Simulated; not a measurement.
# Cl: single points about a listed cell, part 2 of 2

Aim: see how energy, forces, stress and gap of Cl answer to further strains and shifts, distortions that keep the symmetry, other functionals. Nothing is relaxed unless a step says so.

DFT PBE, scalar-relativistic, plane waves, PAW.

### 6 A change within a subgroup

Against the listed cell: strain xx, yy, zz, yz, xz, xy = -1.2, +1.3, +2.4, +0.0, +0.1, +0.0 %; atoms moved by 0.15 Å root mean square, at most 0.17 Å.

The input, input.yaml:

```yaml
crystal:
  lattice:
    - [3.0832776, -2.268112, 0.0037752]
    - [3.0832776, 2.268112, 0.0037752]
    - [0.0099946, 0.0, 8.4574966]
  atoms:
    - { symbol: Cl, position: [0.1197893865, 0.8400880501, 0.1002536462] }
    - { symbol: Cl, position: [0.6599119499, 0.3802106135, 0.3997463538] }
    - { symbol: Cl, position: [0.8790455102, 0.1587468466, 0.8870021715] }
    - { symbol: Cl, position: [0.3412531534, 0.6209544898, 0.6129978285] }
basis:
  ecutwfc: 420
kpoints:
  mp_grid: { grid: [8, 8, 4] }
hamiltonian:
  xc: pbe
scf:
  occupations: { method: gaussian, width: 0.02 }
output:
  forces: true
  stress: true
  eigenvalues: true
```

Command:

```console
> dft run input.yaml --threads 1 --pin off --max-ram 1331MiB --backend cpu --events-out ev --progress --plain --runs-dir out
```

Log, shortened:

```text
Warning: RAYON_NUM_THREADS=1 ignored (pool sized by the plan → 1); use --threads N
[...]
Pseudopotentials: kind: paw
Pseudopotential: Cl, paw, valence charge 7, recommended cutoff 420 eV (normal), Cl.paw
Functional definition: PBE
[...]
Crystal: 4 atoms, lattice volume = 118.290 Å³
Basis set: ecut = 420 eV, 2329 PW (Γ), exchange–correlation on 54×54×120 points (8 copies of the dense FFT grid, shifted against one another)
Bands: 18, of which v1, the nominal top of the filled ones, is band 14 counted from 1 (13 counted from 0)
Symmetry: 2 space group operations
Space group: C2 (ITA 5), of the structure as read, at distance tolerance 4.9e-5 Å
k-points: 78 of 256 (time reversal used)
[...]
SCF iter   1: F=—  HF=-4317.367333 eV  |F-HF|=—  |Δ(HF+E_count)|=         —  Δρ=1.73e-3  dr2=2.56e-3  ethr=1.77e-3  ⟨swp⟩=6.2  Hψ=7570  notcnv=0
[...]
SCF iter   6: F=-4317.368230 eV  HF=-4317.368230 eV  |F-HF|=8.85e-8  |Δ(HF+E_count)|=   1.16e-6  Δρ=9.02e-6  dr2=9.35e-8  ethr=3.57e-10  ⟨swp⟩=3.1  Hψ=6102  notcnv=0
[...]
SCF converged after 6 iterations
Free energy (F): -4317.368230 eV
[...]
E sigma→0 (E₀):  -4317.368230 eV
Fermi energy:    0.778779 eV
[...]
--- Forces (eV/Å), atoms counted from 1 ---
  atom   1  Cl     0.36914615     1.23298654    -1.46179626
  atom   2  Cl    -0.36914615     1.23298654     1.46179626
  atom   3  Cl    -0.39172124    -1.23298494     1.47796039
  atom   4  Cl     0.39172124    -1.23298494    -1.47796039
[...]
--- Stress (GPa, compression-positive) ---
        1.442663       0.000000       1.301892
        0.000000      -4.193022       0.000000
        1.301890       0.000000      -8.452642
  P = ⅓ Tr σ = -3.7343 GPa (-37.343 kbar)
--- Band table (eV; the first three rows and the last of 78) ---
  k-point 0: bands = ["-15.3577", "-15.0730", "-12.7838", "-12.2535", "-4.4518", "-3.7206", "-1.8156", "-1.6989", "-1.3102", "-1.2206", "-0.7245", "-0.5057", "-0.1255", "-0.0526", "1.4730", "2.0125", "7.3230", "8.1838"]
[...]
```

Wall time 11 s (1 thread of an x86-64 CPU, shared host); peak memory 0.45 GiB.

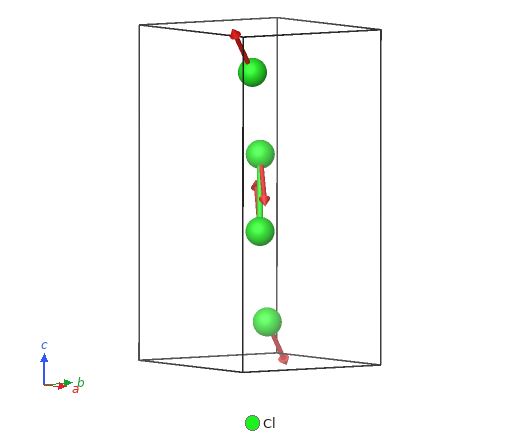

The distorted cell with the forces as red arrows; the longest stands for 1.96 eV/Å.

### 7 A distortion of lower symmetry

The change: strain xx, yy, zz, yz, xz, xy = +1.0, -2.0, -2.1, +0.0, +1.8, +0.0 %; atoms moved by 0.25 Å root mean square, at most 0.28 Å.

The input, input.yaml:

```yaml
crystal:
  lattice:
    - [3.1506384, -2.1962976, 0.0565656]
    - [3.1506384, 2.1962976, 0.0565656]
    - [0.1497538, 0.0, 8.0878616]
  atoms:
    - { symbol: Cl, position: [0.114455246, 0.9101155154, 0.1287329064] }
    - { symbol: Cl, position: [0.5898844846, 0.385544754, 0.3712670936] }
    - { symbol: Cl, position: [0.9068311222, 0.1111708529, 0.9204566254] }
    - { symbol: Cl, position: [0.3888291471, 0.5931688778, 0.5795433746] }
basis:
  ecutwfc: 420
kpoints:
  mp_grid: { grid: [8, 8, 4] }
hamiltonian:
  xc: pbe
scf:
  occupations: { method: gaussian, width: 0.02 }
output:
  forces: true
  stress: true
  eigenvalues: true
```

Command:

```console
> dft run input.yaml --threads 1 --pin off --max-ram 1331MiB --backend cpu --events-out ev --progress --plain --runs-dir out
```

Log, shortened:

```text
Warning: RAYON_NUM_THREADS=1 ignored (pool sized by the plan → 1); use --threads N
[...]
[... 3 set-up lines as earlier in the session ...]
[...]
Crystal: 4 atoms, lattice volume = 111.895 Å³
Basis set: ecut = 420 eV, 2197 PW (Γ), exchange–correlation on 54×54×120 points (8 copies of the dense FFT grid, shifted against one another)
Bands: 18, of which v1, the nominal top of the filled ones, is band 14 counted from 1 (13 counted from 0)
[... 1 set-up line as earlier in the session ...]
Space group: C2 (ITA 5), of the structure as read, at distance tolerance 4.8e-5 Å
k-points: 78 of 256 (time reversal used)
[...]
SCF iter   1: F=—  HF=-4317.544613 eV  |F-HF|=—  |Δ(HF+E_count)|=         —  Δρ=2.18e-3  dr2=1.06e-2  ethr=1.77e-3  ⟨swp⟩=6.9  Hψ=8317  notcnv=0
[...]
SCF iter   6: F=-4317.542425 eV  HF=-4317.542425 eV  |F-HF|=2.11e-8  |Δ(HF+E_count)|=   5.66e-7  Δρ=4.86e-6  dr2=2.63e-8  ethr=3.57e-10  ⟨swp⟩=6.9  Hψ=6890  notcnv=0
[...]
SCF converged after 6 iterations
Free energy (F): -4317.542425 eV
[...]
E sigma→0 (E₀):  -4317.542425 eV
Fermi energy:    2.496448 eV
[...]
--- Forces (eV/Å), atoms counted from 1 ---
  atom   1  Cl     0.01450439    -1.25048229     1.69279328
  atom   2  Cl    -0.01450439    -1.25048229    -1.69279328
  atom   3  Cl    -0.04014541     1.25047371    -2.28642098
  atom   4  Cl     0.04014541     1.25047371     2.28642098
[...]
--- Stress (GPa, compression-positive) ---
        1.370600       0.000000       0.210165
        0.000000       4.620951       0.000000
        0.210166       0.000000      12.676759
  P = ⅓ Tr σ = 6.2228 GPa (62.228 kbar)
--- Band table (eV; the first three rows and the last of 78) ---
  k-point 0: bands = ["-16.6780", "-16.4060", "-11.8050", "-10.9492", "-5.0383", "-3.8797", "-2.3357", "-2.0841", "-1.8769", "-1.8617", "0.1093", "0.8630", "0.9700", "1.0055", "4.0470", "4.6428", "7.5561", "7.7001"]
[...]
```

Run time: 11 s. Hardware: 1 thread of an x86-64 CPU, shared host; peak memory 0.42 GiB.

### 8 A distortion that keeps the symmetry

The change: strain xx, yy, zz, yz, xz, xy = -2.4, -5.5, +5.0, +0.0, +0.0, +0.0 %; atoms moved by 0.25 Å root mean square, at most 0.25 Å.

The input, input.yaml:

```yaml
crystal:
  lattice:
    - [3.0442152, -2.1164192, 0.0]
    - [3.0442152, 2.1164192, 0.0]
    - [0.0, 0.0, 8.6752302]
  atoms:
    - { symbol: Cl, position: [0.1744704923, 0.8255295077, 0.1182837904] }
    - { symbol: Cl, position: [0.6744704923, 0.3255295077, 0.3817162096] }
    - { symbol: Cl, position: [0.8255295077, 0.1744704923, 0.8817162096] }
    - { symbol: Cl, position: [0.3255295077, 0.6744704923, 0.6182837904] }
basis:
  ecutwfc: 420
kpoints:
  mp_grid: { grid: [8, 8, 4] }
hamiltonian:
  xc: pbe
scf:
  occupations: { method: gaussian, width: 0.02 }
output:
  forces: true
  stress: true
  eigenvalues: true
  populations: true
```

Command:

```console
> dft run input.yaml --threads 1 --pin off --max-ram 1331MiB --backend cpu --events-out ev --progress --plain --runs-dir out
```

Log, shortened:

```text
Warning: RAYON_NUM_THREADS=1 ignored (pool sized by the plan → 1); use --threads N
[...]
[... 3 set-up lines as earlier in the session ...]
[...]
Crystal: 4 atoms, lattice volume = 111.786 Å³
Basis set: ecut = 420 eV, 2189 PW (Γ), exchange–correlation on 50×50×120 points (8 copies of the dense FFT grid, shifted against one another)
Bands: 18, of which v1, the nominal top of the filled ones, is band 14 counted from 1 (13 counted from 0)
[... 1 set-up line as earlier in the session ...]
Space group: Cmce (ITA 64), of the structure as read, at distance tolerance 4.8e-5 Å
k-points: 63 of 256
[...]
SCF iter   1: F=—  HF=-4316.141220 eV  |F-HF|=—  |Δ(HF+E_count)|=         —  Δρ=3.56e-3  dr2=7.73e-3  ethr=1.77e-3  ⟨swp⟩=8.3  Hψ=6531  notcnv=0
[...]
Free energy (F): -4316.139423 eV
[...]
E sigma→0 (E₀):  -4316.139423 eV
Fermi energy:    0.475108 eV
[...]
--- Forces (eV/Å), atoms counted from 1 ---
  atom   1  Cl     0.00000000     1.24714845    -1.10261491
  atom   2  Cl     0.00000000     1.24714845     1.10261491
  atom   3  Cl    -0.00000000    -1.24714845     1.10261491
  atom   4  Cl    -0.00000000    -1.24714845    -1.10261491
[...]
--- Stress (GPa, compression-positive) ---
        2.618695       0.000000       0.000000
        0.000000      -7.061663       0.000000
        0.000000       0.000000     -12.868116
  P = ⅓ Tr σ = -5.7704 GPa (-57.704 kbar)
--- Band table (eV; the first three rows and the last of 63) ---
  k-point 0: bands = ["-14.2916", "-13.7470", "-12.9754", "-12.2147", "-3.3446", "-2.4435", "-1.0713", "-0.8158", "-0.7650", "-0.3551", "-0.2459", "-0.2290", "0.1645", "0.2021", "0.9177", "1.3433", "8.1899", "8.8295"]
[...]
--- Löwdin populations: 4 sites ---
  site symbol       q [e]
     0     Cl      6.9868
     1     Cl      6.9868
     2     Cl      6.9868
     3     Cl      6.9868
  spilling = 0.001884 (of n_electrons = 28.000000)
```

Run time: 7.5 s. Hardware: 1 thread of an x86-64 CPU, shared host; peak memory 0.4 GiB.

Per atom:

```tsv
atom	Löwdin electrons
Cl1	6.99
Cl2	6.99
Cl3	6.99
Cl4	6.99
```

### 9 Functional and cell changed: r2SCAN

The change: strain xx, yy, zz, yz, xz, xy = -3.3, -0.8, +3.9, +0.0, +0.0, +0.0 %; atoms moved by 0.10 Å root mean square, at most 0.10 Å.

The input, input.yaml:

```yaml
crystal:
  lattice:
    - [3.0168528, -2.22208, 0.0]
    - [3.0168528, 2.22208, 0.0]
    - [0.0, 0.0, 8.5860222]
  atoms:
    - { symbol: Cl, position: [0.1513979425, 0.8486020575, 0.1034462763] }
    - { symbol: Cl, position: [0.6513979425, 0.3486020575, 0.3965537237] }
    - { symbol: Cl, position: [0.8486020575, 0.1513979425, 0.8965537237] }
    - { symbol: Cl, position: [0.3486020575, 0.6513979425, 0.6034462763] }
basis:
  ecutwfc: 500
kpoints:
  mp_grid: { grid: [8, 8, 4] }
hamiltonian:
  xc: r2scan
scf:
  occupations: { method: gaussian, width: 0.02 }
output:
  forces: true
  stress: true
  eigenvalues: true
```

Command:

```console
> dft run input.yaml --threads 1 --pin off --max-ram 1331MiB --backend cpu --events-out ev --progress --plain --runs-dir out
```

Log, shortened:

```text
Warning: RAYON_NUM_THREADS=1 ignored (pool sized by the plan → 1); use --threads N
[...]
[... 3 set-up lines as earlier in the session ...]
[...]
Crystal: 4 atoms, lattice volume = 115.116 Å³
Basis set: ecut = 500 eV, 2901 PW (Γ), exchange–correlation on 120×120×256 points (64 copies of the dense FFT grid, shifted against one another)
Bands: 18, of which v1, the nominal top of the filled ones, is band 14 counted from 1 (13 counted from 0)
[... 2 set-up lines as earlier in the session ...]
k-points: 63 of 256
[...]
SCF iter   1: F=—  HF=-4333.773374 eV  |F-HF|=—  |Δ(HF+E_count)|=         —  Δρ=5.78e-3  dr2=2.77e-2  dr2_τ=6.10e-2  ethr=1.77e-3  ⟨swp⟩=6.6  Hψ=6214  notcnv=0
[...]
SCF iter   6: F=-4333.784223 eV  HF=-4333.784223 eV  |F-HF|=5.26e-9  |Δ(HF+E_count)|=   1.48e-7  Δρ=2.45e-6  dr2=5.64e-9  dr2_τ=1.35e-9  ethr=3.57e-10  ⟨swp⟩=5.2  Hψ=5024  notcnv=0
[...]
SCF converged after 6 iterations
Free energy (F): -4333.784223 eV
[...]
E sigma→0 (E₀):  -4333.784223 eV
Fermi energy:    0.672876 eV
[...]
--- Forces (eV/Å), atoms counted from 1 ---
  atom   1  Cl    -0.00000000     1.52286350    -1.63176316
  atom   2  Cl    -0.00000000     1.52286350     1.63176316
  atom   3  Cl     0.00000000    -1.52286350     1.63176316
  atom   4  Cl     0.00000000    -1.52286350    -1.63176316
[...]
--- Stress (GPa, compression-positive) ---
        0.942122       0.000000       0.000000
        0.000000      -5.929351       0.000000
        0.000000       0.000000     -10.723990
  P = ⅓ Tr σ = -5.2371 GPa (-52.371 kbar)
--- Band table (eV; the first three rows and the last of 63) ---
  k-point 0: bands = ["-16.1864", "-15.9201", "-13.4886", "-12.9798", "-4.6781", "-3.9399", "-2.0257", "-1.7664", "-1.3970", "-1.3454", "-0.9190", "-0.7768", "-0.3631", "-0.2414", "1.5450", "2.0702", "7.9960", "8.8510"]
[...]
```

Run time: 15 s. Hardware: 1 thread of an x86-64 CPU, shared host; peak memory 0.7 GiB.

### 10 All points side by side

This closing draws on all 2 parts.

| step | case | energy (meV/atom) | pressure (GPa) | largest force (eV/Å) | gap on the mesh (eV) |
| --- | --- | --- | --- | --- | --- |
| 2 | a change within the space group | +0.0 | 1.3 | 0.36 | 2.56 |
| 3 | another functional, on a distorted cell: r2SCAN | n/a | -4.7 | 2.10 | 1.85 |
| 4 | another functional, on a distorted cell: r2SCAN | n/a | -3.4 | 1.50 | 2.35 |
| 5 | a change within a subgroup | +114.4 | 7.7 | 3.08 | 3.14 |
| 6 | a change within a subgroup | +130.3 | -3.7 | 1.96 | 1.39 |
| 7 | a distortion of lower symmetry | +86.8 | 6.2 | 2.61 | 2.98 |
| 8 | a distortion that keeps the symmetry | +437.5 | -5.8 | 1.66 | 0.53 |
| 9 | functional and cell changed: r2SCAN | n/a | -5.2 | 2.23 | 1.72 |

Energies are counted from step 2, with the smearing taken to zero. Other atoms or functionals have another zero of energy (n/a). 

What this shows: Among the distorted cells of the listed formula and level the largest force, 3.08 eV/Å, comes in step 5, shared by 4 atoms. Among the distorted cells of the listed formula and level the gap runs from 0.53 eV to 3.14 eV.

The gaps are Kohn-Sham values of a semilocal functional, not quasiparticle or optical gaps. Such gaps usually fall short of the measured ones.
